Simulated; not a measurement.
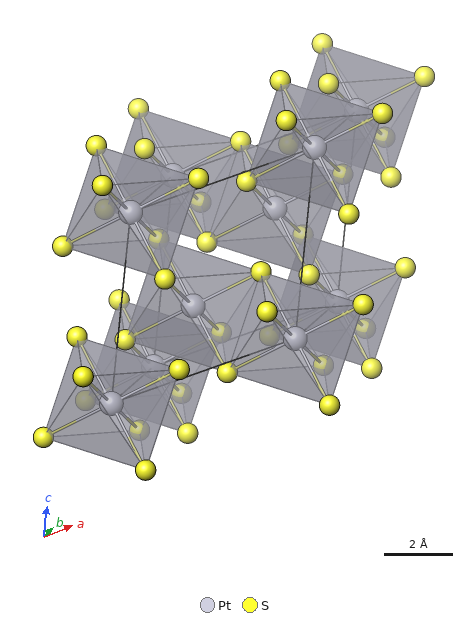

**Figure 1.** The input geometry (polyhedral view of the cell of the calculation, seen slightly off an axis; polyhedra are completed across the faces of the cell).

**PtS2: single-point calculation**

- system: PtS2 (P-3m1, 9 atoms in the cell)
- method: DFT PBEsol, scalar-relativistic, plane waves, PAW, no spin polarisation

The structure derives from a Materials Project entry. It belongs to a series of runs on one base structure; here: band edges sought over the zone.

Input file:
```yaml
crystal:
  lattice:
    - [-1.7862035933, 3.0937953762, -4.7510271113]
    - [3.5724071865, 0.0, -4.7510271113]
    - [-1.7862035932, -3.0937953762, -4.7510271113]
  atoms:
    - { symbol: Pt, position: [0.6666666667, 0.6666666667, 0.6666666667] }
    - { symbol: Pt, position: [0.3333333333, 0.3333333333, 0.3333333333] }
    - { symbol: Pt, position: [0.0, 0.0, 0.0] }
    - { symbol: S, position: [0.4172549548, 0.7505882882, 0.0839216215] }
    - { symbol: S, position: [0.0839216215, 0.4172549548, 0.7505882882] }
    - { symbol: S, position: [0.7505882882, 0.0839216215, 0.4172549548] }
    - { symbol: S, position: [0.9160783785, 0.5827450452, 0.2494117118] }
    - { symbol: S, position: [0.5827450452, 0.2494117118, 0.9160783785] }
    - { symbol: S, position: [0.2494117118, 0.9160783785, 0.5827450452] }
basis:
  ecutwfc: 420
kpoints:
  mp_grid: { grid: [6, 6, 6] }
  band_path: { path: [VBM, CBM], npoints: 2 }
hamiltonian:
  xc: pbesol
scf:
  occupations: { method: gaussian, width: 0.1 }
output:
  forces: true
  stress: true
  eigenvalues: true
checkpoint:
  read: start.run
  write: ck
  compress: false
  write_wavefunctions: false
  write_every: 100000
```

Machine: 2 threads of AMD EPYC (Zen 5), 64 GiB of memory available, shared host.

Launched with:
```bash
dft run input.yaml --threads 2 --pin off --max-ram 5120MiB --backend cpu --events-out ev --progress --plain --runs-dir out
```

What the program printed:
```
Engine: dft, x86_64-unknown-linux-gnu
Pseudopotentials: kind: paw
Pseudopotential: Pt, paw, valence charge 18, recommended cutoff 420 eV (normal), Pt.paw
Pseudopotential: S, paw, valence charge 6, recommended cutoff 420 eV (normal), S.paw
Functional definition: PBEsol
  exchange = pbesol_x
  correlation = pbesol_c
Crystal: 9 atoms, lattice volume = 157.529 Å³
Basis set: ecut = 420 eV, 3093 PW (Γ), exchange–correlation on 80×80×80 points (8 copies of the dense FFT grid, shifted against one another)
Bands: 54, of which v1, the nominal top of the filled ones, is band 45 counted from 1 (44 counted from 0)
Symmetry: 18 space group operations
Space group: P-3m1 (ITA 164), of the structure as read, at distance tolerance 5.4e-5 Å
k-points: 40 of 216
Non-local potential: Pt, projectors of the file, l = 0: 3, l = 1: 2, l = 2: 2, l = 3: 1
Non-local potential: S, projectors of the file, l = 0: 2, l = 1: 2, l = 2: 2
PAW form: soft (Blöchl's): semilocal exchange-correlation on the pseudo side does not see the compensation charge
PAW frozen core: Pt, regenerated for the run's functional, and the local potential with it (the file was generated under x = pbe(κ = 0.804, μ = 0.2195149727645171), c = pbe(β = 0.06672455060314922))
PAW frozen core: S, regenerated for the run's functional, and the local potential with it (the file was generated under x = pbe(κ = 0.804, μ = 0.2195149727645171), c = pbe(β = 0.06672455060314922))
PAW one-centre angular grid: Pt, 590 points (default); XC on 64 Gauss nodes
PAW one-centre angular grid: S, 110 points (default); XC on 64 Gauss nodes
Initial density: read from a saved state, or passed on in memory by an earlier SCF of this step, an earlier step, the calling program or the single point that the run made first
Stability of the state it starts from, as read at its close in the unpolarized treatment: not read negative (Ritz values of 1 − χ₀K, real part plus size of imaginary part, from 0.95 to 1.4, by its mixing steps under the symmetry group of the SCF that read it)
Initial wavefunctions: pseudopotential atomic-orbital guess
Functional: x = pbesol(κ = 0.804, μ = 0.12345679012345678), c = pbesol(β = 0.046)
iter 1 solved again at ethr=1.24e-7 eV; its pass at ethr=3.10e-3 eV (dr2=1.11e-4 eV) is discarded
SCF iter   1: F=—  HF=-42464.648880 eV  |F-HF|=—  |Δ(HF+E_count)|=         —  Δρ=3.51e-7  dr2=2.07e-10  ethr=1.24e-7  ⟨swp⟩=3.3  Hψ=14224  notcnv=0
eigensolver tolerance schedule: the retry pair's looser diagonalisation over-reported the residual by 538672.19 of it (diagonalisation noise at an unbounded share of the residual, at the tolerance the schedule requests for it); recorded, not acted on — ethr = c·dr2/N_el stays at c = 1.0e-1
preconditioner: auto → Resta (q_TF=auto, 2.485 Å⁻¹)  ε∞=8.6  [insulator: Δε(μ)=0.259 eV  Ē_g=8.703 eV  σ=0.100 eV  W_gap=0.88  n_scr=44 (ndim 8)  ℏωp=24.0 eV  f_vac=0.004  D(μ)=0.07/eV (n_scr^D=0)  ε∞_Penn≈8.6]
SCF iter   2: F=—  HF=-42464.648879 eV  |F-HF|=—  |Δ(HF+E_count)|=   1.43e-6  Δρ=1.75e-7  dr2=4.77e-11  ethr=1.00e-12  ⟨swp⟩=8.0  Hψ=8686  notcnv=0
SCF iter   3: F=-42464.648879 eV  HF=-42464.648879 eV  |F-HF|=7.28e-12  |Δ(HF+E_count)|=  1.46e-11  Δρ=1.17e-7  dr2=2.13e-11  ethr=1.00e-12  ⟨swp⟩=1.0  Hψ=4491  notcnv=0
SCF 1 converged in 3 iterations: F = -42464.648879 eV  dr2 = 2.13e-11
  greatest PAW one-centre occupation: 1.000 electrons in one spin orbital (limit 2), on the Pt atom at site 2 (counted from 0), in its partial waves of l = 0
NSCF: frozen V_eff on 40 k-points
NSCF: frozen V_eff on 40 k-points
NSCF: frozen V_eff on 40 k-points
NSCF: frozen V_eff on 40 k-points
NSCF: frozen V_eff on 40 k-points
NSCF: frozen V_eff on 40 k-points
NSCF: frozen V_eff on 39 k-points
NSCF: frozen V_eff on 19 k-points
NSCF: frozen V_eff on 40 k-points
NSCF: frozen V_eff on 25 k-points
NSCF: frozen V_eff on 29 k-points
NSCF: frozen V_eff on 37 k-points
NSCF: frozen V_eff on 16 k-points
NSCF: frozen V_eff on 20 k-points
NSCF: frozen V_eff on 12 k-points
NSCF: frozen V_eff on 14 k-points
NSCF: frozen V_eff on 8 k-points
NSCF: frozen V_eff on 14 k-points
NSCF: frozen V_eff on 8 k-points
NSCF: frozen V_eff on 3 k-points
SCF converged after 3 iterations
Free energy (F): -42464.648879 eV
Harris-Foulkes:  -42464.648879 eV  (|F-HF|=7.28e-12)
Internal energy: -42464.648509 eV  (E = F + TS)
E sigma→0 (E₀):  -42464.648694 eV
Entropy (-TS):   -0.000370 eV (-0.041 meV/atom)
Fermi energy:    12.116725 eV
--- Per-component energies (eV) ---
  E_band       = -895.279749
  E_kinetic    = 2551.919889
  E_local      = -8575.340716  (includes V_loc(G=0)·N_el)
  E_nonlocal   = 776.590240
  E_hartree    = 3342.827978
  E_xc         = -1358.541851
  E_vxc        = -1432.695201  (∫ρ·V_xc dr)
  E_paw        = -31452.151067  (= ΣΔE_a)
  E_vpaw       = -901.410578  (= ΣTr[D̂ρ^β])
  E_aug_tail   = 0.000528  (compensation charges beyond the density's cutoff)
  E_ewald      = -7751.186149
  E_core_change = 1.232639  (= ΣΔE_core)
  E_smearing   = -0.000370  (= −TS)
  E_closure    = 0.000000  (closes the sum)
  Σ components = -42464.648879   (vs F -42464.648879, Δ=0.00e0)
--- Forces (eV/Å), atoms counted from 1 ---
  atom   1  Pt     0.00000000    -0.00000000     0.00000000
  atom   2  Pt     0.00000000     0.00000000     0.00000000
  atom   3  Pt     0.00000000     0.00000000     0.00000000
  atom   4  S     -0.00000000    -0.00000000     0.00103691
  atom   5  S     -0.00000000    -0.00000000     0.00103691
  atom   6  S     -0.00000000    -0.00000000     0.00103691
  atom   7  S      0.00000000     0.00000000    -0.00103691
  atom   8  S      0.00000000     0.00000000    -0.00103691
  atom   9  S      0.00000000     0.00000000    -0.00103691
  max |Σ_I F_I| component: 5.78e-19 eV/Å
--- Stress (GPa, compression-positive) ---
        0.014843       0.000000      -0.000000
       -0.000000       0.014843      -0.000000
       -0.000000      -0.000000       0.040625
  P = ⅓ Tr σ = 0.0234 GPa (0.234 kbar)
--- Band table (eV; the first three rows and the last of 40) ---
  k-point 0: bands = ["-87.8422", "-87.8417", "-87.8417", "-42.0601", "-42.0601", "-42.0601", "-42.0601", "-42.0456", "-42.0456", "-41.9235", "-41.9207", "-41.9207", "-3.8525", "-1.5419", "-1.5419", "-1.5419", "-1.5419", "-0.4774", "4.4782", "4.9142", "4.9142", "5.1712", "5.1712", "5.1712", "5.1712", "5.2308", "5.2308", "7.2786", "7.2786", "7.2786", "7.2786", "7.7979", "7.7979", "7.8718", "7.8718", "8.3277", "8.3277", "9.6412", "9.6939", "9.6939", "9.6939", "9.6939", "10.5126", "10.5126", "12.0327", "13.4558", "13.4558", "13.5714", "13.5714", "13.5714", "13.5714", "15.7140", "17.0271", "18.1390"]
  k-point 1: bands = ["-87.8421", "-87.8418", "-87.8418", "-42.0632", "-42.0623", "-42.0565", "-42.0560", "-42.0474", "-42.0461", "-41.9233", "-41.9208", "-41.9208", "-3.7205", "-1.7243", "-1.6982", "-1.4836", "-1.4388", "-0.5946", "4.5380", "4.6295", "4.8085", "4.9928", "5.0599", "5.2029", "5.2036", "5.7787", "6.0812", "6.8051", "6.9474", "7.1857", "7.4108", "7.6380", "7.6853", "8.1828", "8.3202", "8.3433", "8.5518", "9.3261", "9.4748", "9.4771", "9.8653", "10.1237", "10.3358", "10.4889", "11.8176", "12.9304", "13.2573", "13.3937", "13.4837", "13.6346", "14.0384", "16.4084", "17.5410", "17.7604"]
  k-point 2: bands = ["-87.8420", "-87.8418", "-87.8418", "-42.0653", "-42.0614", "-42.0529", "-42.0523", "-42.0521", "-42.0475", "-41.9227", "-41.9212", "-41.9210", "-3.3434", "-2.1755", "-1.8751", "-1.3754", "-1.3433", "-0.8675", "4.0593", "4.8637", "5.0556", "5.1982", "5.2004", "5.3344", "5.5809", "5.9696", "6.1625", "6.6404", "6.8156", "7.1493", "7.1624", "7.3396", "7.9184", "8.3989", "8.4165", "8.5550", "8.7618", "8.8997", "9.3911", "9.5948", "10.0280", "10.1545", "10.2509", "10.6041", "11.3764", "12.6798", "13.2033", "13.2992", "13.3797", "13.6042", "13.9652", "17.1067", "17.4778", "17.5131"]
  k-point 39: bands = ["-87.8422", "-87.8417", "-87.8417", "-42.0601", "-42.0601", "-42.0601", "-42.0601", "-42.0456", "-42.0456", "-41.9237", "-41.9206", "-41.9206", "-3.2215", "-1.7912", "-1.5590", "-1.5590", "-1.5590", "-1.5590", "4.8928", "4.8928", "4.9666", "4.9666", "5.3490", "5.3490", "5.3490", "5.3490", "6.3930", "7.1433", "7.1433", "7.1433", "7.1433", "7.7483", "7.7483", "8.0537", "8.0537", "8.8330", "8.8423", "8.8423", "9.9846", "9.9846", "9.9846", "9.9846", "10.0832", "10.0832", "10.6207", "12.7388", "12.7388", "12.7388", "12.7388", "14.3850", "14.3850", "17.0803", "17.0803", "17.1745"]
```

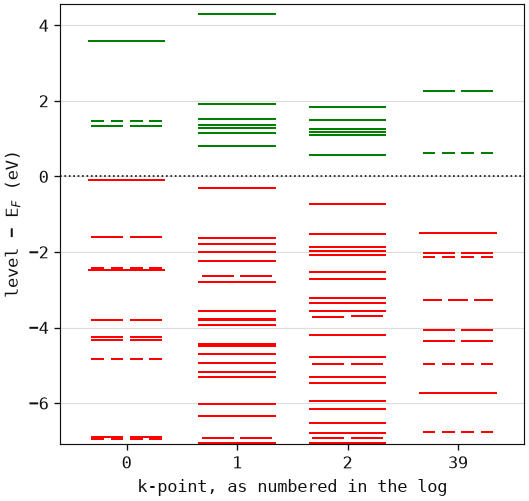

**Figure 2.** Kohn–Sham levels near the Fermi level (dotted) at the few k-points that the log prints; levels within 0.02 eV of each other stand side by side. Among these points the highest filled and lowest empty levels are 0.65 eV apart; the gap on the full mesh, 0.26 eV, has an edge at a point that isn't printed.

Key numbers:

| quantity | value |
| --- | --- |
| outcome | converged |
| space group (tolerance 0.01 Å) | P-3m1 (164) |
| electrons treated | 90 |
| free energy | −42464.6489 eV |
| Fermi energy | 12.117 eV |
| gap on the k-point mesh | 0.26 eV |
| gap on the band path | 0.10 eV |
| pressure | 0.02 GPa |
| largest force (length of the vector) | 0.001 eV/Å |
| wall time | 21 s (CPU time 41 s) |
| peak memory | 0.62 GiB |

Remarks:

Spin–orbit coupling is left out, which matters for Pt.
